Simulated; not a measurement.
## V (bcc): relaxation for a chemical potential

Wanted: V (bcc) at rest, in the settings of the defect cells.

Program: an electronic-structure code. Level of theory: plane-wave PAW DFT, PBE; relaxation of a reference phase for chemical potentials; PAW set soft_1. Results are calculated unless marked as measured.

## (1) Set-up

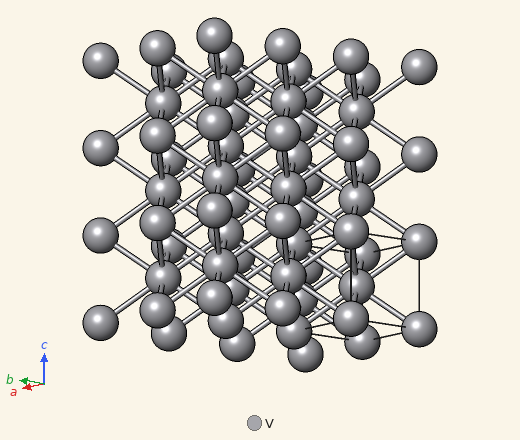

Start, viewed from a free direction; vanadium grey. 2×3×3 cells are drawn. This picture shows the conventional cell, with its axes. Some periodic images of atoms are drawn too.

## (2) Reference phase

Lattice and positions are set free, within the symmetry that the program keeps.

Contents of pbe/input.yaml:

```yaml
crystal:
  lattice:
    - [-1.512, 1.512, 1.512]
    - [1.512, -1.512, 1.512]
    - [1.512, 1.512, -1.512]
  atoms:
    - { symbol: V, position: [0.0, 0.0, 0.0] }
basis:
  ecutwfc: 420
  xc_grid: 2
hamiltonian:
  xc: pbe
  pseudopotentials: { kind: paw, paw: { folder: soft_1 } }
kpoints:
  mp_grid: { grid: [18, 18, 18] }
scf:
  occupations: { method: fermi_dirac, width: 0.05 }
  max_iter: 150
output:
  forces: true
  stress: true
relax:
  f_tol: 0.01
  max_steps: 60
  cell: {}
checkpoint:
  write: "../pbe.run"
  compress: false
  write_wavefunctions: false
  write_every: 100000
```

On the command line:

```
> dft run input.yaml --threads 2 --pin off --max-ram 7536MiB --backend cpu --events-out ev --progress --plain --runs-dir out
```

Numbers of over 12 decimals in the logs are rounded to 6 here.

Log:

```text
[... repeated set-up lines and file paths are left out, and long positions are rounded to six places ...]
Engine: dft, aarch64-unknown-linux-gnu
Pseudopotentials: kind: paw
Pseudopotential: V, paw, valence charge 13, recommended cutoff 420 eV (normal), soft_1/V.paw
Functional definition: PBE
  parameter kappa = 0.804
  parameter beta = 0.066725
  exchange = pbe_x(kappa = kappa, mu = beta*pi^2/3)
  correlation = pbe_c(beta = beta)
Crystal: 1 atoms, lattice volume = 13.827 Å³
Basis set: ecut = 420 eV, 249 PW (Γ), exchange–correlation on 36×36×36 points (8 copies of the dense FFT grid, shifted against one another)
Bands: 11, of which v1, the nominal top of the filled ones, is band 7 counted from 1 (6 counted from 0)
Symmetry: 48 space group operations
Space group: Im-3m (ITA 229), of the structure as read, at distance tolerance 2.4e-5 Å
k-points: 195 of 5832
Non-local potential: V, projectors of the file, l = 0: 3, l = 1: 2, l = 2: 3, l = 3: 1
PAW form: soft (Blöchl's): semilocal exchange-correlation on the pseudo side does not see the compensation charge
PAW one-centre angular grid: V, 590 points (default); XC on 64 Gauss nodes
Initial density: superposition of atomic densities (chi_scale 0.1, normalization cell)
Initial wavefunctions: pseudopotential atomic-orbital guess
Functional: x = pbe(κ = 0.804, μ = 0.219515), c = pbe(β = 0.066725)
SCF iter   1: F=—  HF=-2912.669719 eV  |F-HF|=—  |Δ(HF+E_count)|=         —  Δρ=8.18e-2  dr2=8.83e-1  ethr=3.10e-3  ⟨swp⟩=4.0  Hψ=10291  notcnv=0
preconditioner: auto → none  [metal: Δε(μ)=0.040 eV  Ē_g=6.909 eV  σ=0.050 eV  W_gap=0.19  n_scr=0 (ndim 8)  ℏωp=22.3 eV  f_vac=0.000  D(μ)=1.49/eV (n_scr^D=18)]
SCF iter   2: F=—  HF=-2912.468908 eV  |F-HF|=—  |Δ(HF+E_count)|=   2.01e-1  Δρ=4.99e-2  dr2=2.22e-1  ethr=3.10e-3  ⟨swp⟩=2.2  Hψ=5737  notcnv=0  defer=17
SCF iter   3: F=—  HF=-2912.408739 eV  |F-HF|=—  |Δ(HF+E_count)|=   6.02e-2  Δρ=1.23e-2  dr2=5.39e-3  ethr=1.70e-3  ⟨swp⟩=2.8  Hψ=4047  notcnv=0  defer=17
SCF iter   4: F=—  HF=-2912.414909 eV  |F-HF|=—  |Δ(HF+E_count)|=   6.17e-3  Δρ=1.88e-3  dr2=4.20e-4  ethr=4.14e-5  ⟨swp⟩=2.1  Hψ=3731  notcnv=0  defer=17
SCF iter   5: F=—  HF=-2912.414796 eV  |F-HF|=—  |Δ(HF+E_count)|=   1.14e-4  Δρ=8.97e-5  dr2=2.90e-7  ethr=3.23e-6  ⟨swp⟩=2.6  Hψ=3201  notcnv=0  defer=17
SCF iter   6: F=—  HF=-2912.414792 eV  |F-HF|=—  |Δ(HF+E_count)|=   3.44e-6  Δρ=6.54e-6  dr2=2.19e-9  ethr=7.69e-10  ⟨swp⟩=4.0  Hψ=5860  notcnv=0
SCF iter   7: F=-2912.414792 eV  HF=-2912.414792 eV  |F-HF|=1.55e-11  |Δ(HF+E_count)|=  2.42e-10  Δρ=6.92e-7  dr2=1.94e-11  ethr=1.68e-11  ⟨swp⟩=1.0  Hψ=6458  notcnv=0
SCF 1 converged in 7 iterations: F = -2912.414792 eV  dr2 = 1.94e-11
  greatest PAW one-centre occupation: 1.000 electrons in one spin orbital (limit 2), on the V atom at site 0 (counted from 0), in its partial waves of l = 0
relax step   1: F+E_penalty+E_count = -2912.41479232 eV  Δ(F+E_penalty+E_count) = +0.000e0 eV  max|allowed force component| = 0.000e0 eV/Å  Δτ_max = 0.0000 Å  P = -4.705 GPa  Ω = 13.827 Å³  (7 SCF iters, dr2 threshold 1.00e-7 eV, accepted)
[... the SCF cycles and remarks between the steps are left out from here to the last step ...]
relax step   2: F+E_penalty+E_count = -2912.42072036 eV  Δ(F+E_penalty+E_count) = -5.928e-3 eV  max|allowed force component| = 0.000e0 eV/Å  Δτ_max = 0.0000 Å  P = +0.742 GPa  Ω = 13.402 Å³  energy of the carried Pulay correction = +4.876e-4 eV  (5 SCF iters, dr2 threshold 1.00e-7 eV, accepted)
relax step   3: F+E_penalty+E_count = -2912.42077972 eV  Δ(F+E_penalty+E_count) = -5.935e-5 eV  max|allowed force component| = 0.000e0 eV/Å  Δτ_max = 0.0000 Å  P = -0.029 GPa  Ω = 13.458 Å³  energy of the carried Pulay correction = +4.221e-4 eV  (4 SCF iters, dr2 threshold 1.00e-7 eV, accepted)
Initial wavefunctions: pseudopotential atomic-orbital guess (no wavefunctions were taken with the density)
iter 1 solved again at ethr=5.10e-10 eV; its pass at ethr=3.10e-3 eV (dr2=6.63e-8 eV) is discarded
SCF iter   1: F=—  HF=-2912.420360 eV  |F-HF|=—  |Δ(HF+E_count)|=         —  Δρ=5.70e-5  dr2=5.19e-8  ethr=5.10e-10  ⟨swp⟩=3.0  Hψ=17206  notcnv=0
SCF iter   2: F=—  HF=-2912.420360 eV  |F-HF|=—  |Δ(HF+E_count)|=   8.11e-8  Δρ=3.73e-5  dr2=6.63e-8  ethr=3.99e-10  ⟨swp⟩=2.0  Hψ=3412  notcnv=0
SCF iter   3: F=—  HF=-2912.420360 eV  |F-HF|=—  |Δ(HF+E_count)|=   1.14e-7  Δρ=2.78e-5  dr2=8.73e-8  ethr=3.99e-10  ⟨swp⟩=2.5  Hψ=3298  notcnv=0
SCF iter   4: F=—  HF=-2912.420360 eV  |F-HF|=—  |Δ(HF+E_count)|=   2.87e-8  Δρ=2.21e-6  dr2=1.97e-10  ethr=3.99e-10  ⟨swp⟩=2.2  Hψ=3127  notcnv=0
SCF iter   5: F=-2912.420360 eV  HF=-2912.420360 eV  |F-HF|=0.00e0  |Δ(HF+E_count)|=  2.33e-10  Δρ=1.21e-7  dr2=1.40e-12  ethr=1.00e-12  ⟨swp⟩=3.0  Hψ=8439  notcnv=0
SCF 4 converged in 5 iterations: F = -2912.420360 eV  dr2 = 1.40e-12
relax step   4: F+E_penalty+E_count = -2912.42035978 eV  Δ(F+E_penalty+E_count) = +4.199e-4 eV  max|allowed force component| = 0.000e0 eV/Å  Δτ_max = 0.0000 Å  P = -0.027 GPa  Ω = 13.458 Å³  stress off target by 2.70e-2 GPa  SCF on the basis re-selected at this cell (its energy is not comparable with the rows above)  (5 SCF iters)
basis re-selected at this cell: Δ(F+E_penalty+E_count) = +4.199e-4 eV, ΔP = +0.002 GPa vs the last step (what re-selecting the basis moved, of the pressure what is left beyond the Pulay correction that the steps carried, after the strain that the cell walked [...]
SCF converged after 5 iterations
Free energy (F): -2912.420360 eV
Harris-Foulkes:  -2912.420360 eV  (|F-HF|=0.00e0)
Internal energy: -2912.405752 eV  (E = F + TS)
E sigma→0 (E₀):  -2912.413056 eV
Entropy (-TS):   -0.014608 eV (-14.608 meV/atom)
Fermi energy:    16.583861 eV
--- Per-component energies (eV) ---
  E_band       = -143.747413
  E_kinetic    = 295.754326
  E_local      = -979.895517  (includes V_loc(G=0)·N_el)
  E_nonlocal   = 81.521769
  E_hartree    = 408.273201
  E_xc         = -115.197003
  E_vxc        = -145.752510  (∫ρ·V_xc dr)
  E_paw        = -1125.292856  (= ΣΔE_a)
  E_vpaw       = -211.922757  (= ΣTr[D̂ρ^β])
  E_aug_tail   = 0.000917  (compensation charges beyond the density's cutoff)
  E_ewald      = -1477.570588
  E_smearing   = -0.014608  (= −TS)
  E_closure    = -0.000000  (closes the sum)
  Σ components = -2912.420360   (vs F -2912.420360, Δ=0.00e0)
--- Forces (eV/Å), atoms counted from 1 ---
  atom   1  V     -0.00000000     0.00000000    -0.00000000
  max |Σ_I F_I| component: 5.65e-32 eV/Å
--- Stress (GPa, compression-positive) ---
       -0.027047       0.000000      -0.000000
        0.000000      -0.027047       0.000000
       -0.000000       0.000000      -0.027047
  P = ⅓ Tr σ = -0.0270 GPa (-0.270 kbar)
--- Relaxed structure (3 steps of the walk, 3 accepted, 1 SCFs on fresh bases) ---
  F+E_penalty+E_count = -2912.42035978 eV   max|allowed force component| = 0.000e0 eV/Å   (the final SCF, on the basis selected at the relaxed cell)
  cell:  # Å, volume = 13.4580 Å³
    - [-1.498443, 1.498443, 1.498443]
    - [1.498443, -1.498443, 1.498443]
    - [1.498443, 1.498443, -1.498443]
  atoms:
    - { symbol: V, position: [0.0, 0.0, 0.0] }
```

The job ended after 5.4 s (2 threads of Arm Neoverse V2, shared host; peak memory 0.3 GiB).

This run has no spin polarisation, although V can carry a moment.

The steps of the relaxation:

```
step  energy less that of the first step (eV)  largest force component (eV/Å)  pressure (GPa)  volume (Å³)
   1                                   0.0000                          0.0000           -4.70        13.83
   2                                  -0.0059                          0.0000            0.74        13.40
   3                                  -0.0060                          0.0000           -0.03        13.46
  4*                                  -0.0056                          0.0000           -0.03        13.46
```

Relaxation steps marked * repeat the geometry before them on a plane-wave basis chosen anew for their cell, so energy and pressure can jump there.

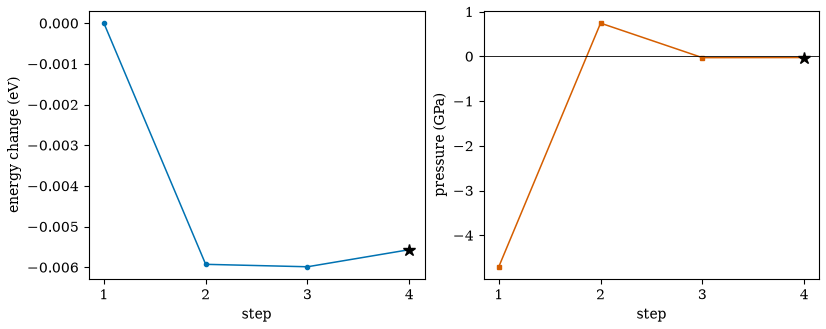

Energy and pressure along the relaxation. Stars mark steps on a basis chosen anew.

```
conventional cell, symmetrised  before  after  change
                         a (Å)   3.024  2.997  -0.9 %
                         b (Å)   3.024  2.997  -0.9 %
                         c (Å)   3.024  2.997  -0.9 %
              volume (Å³/atom)   13.83  13.46  -2.7 %
```

Final coordinates:

```
V
1.0
    -1.49844    1.49844    1.49844
     1.49844   -1.49844    1.49844
     1.49844    1.49844   -1.49844
V
1
Direct
  0.00000 0.00000 0.00000
```

Numbers from this step:

* energy per atom on the program's zero: -2912.4131 eV

The relaxation ends with a pressure of -0.03 GPa.

## (3) What came out

* volume per atom, start and end: 13.83 and 13.46 Å³
* cell vectors at the end, lengths: 2.595, 2.595, 2.595 Å

The cell shrank by 2.7 % in volume. The energy per atom is on the program's own zero and has a meaning only in differences between runs alike.

[Logs are printed without paths, hosts, clocks, repeated set-up lines and the standing remarks that a program may print on its own settings, such as how far it seeks lower states.]

[Elemental Th, Pa, Ac and Ra were run at their measured lattice, without relaxation.]

[Hosts, paths, dates, database ids (printed as entryN), source tags and the programs' standing remarks are cut or masked in the printed files.]
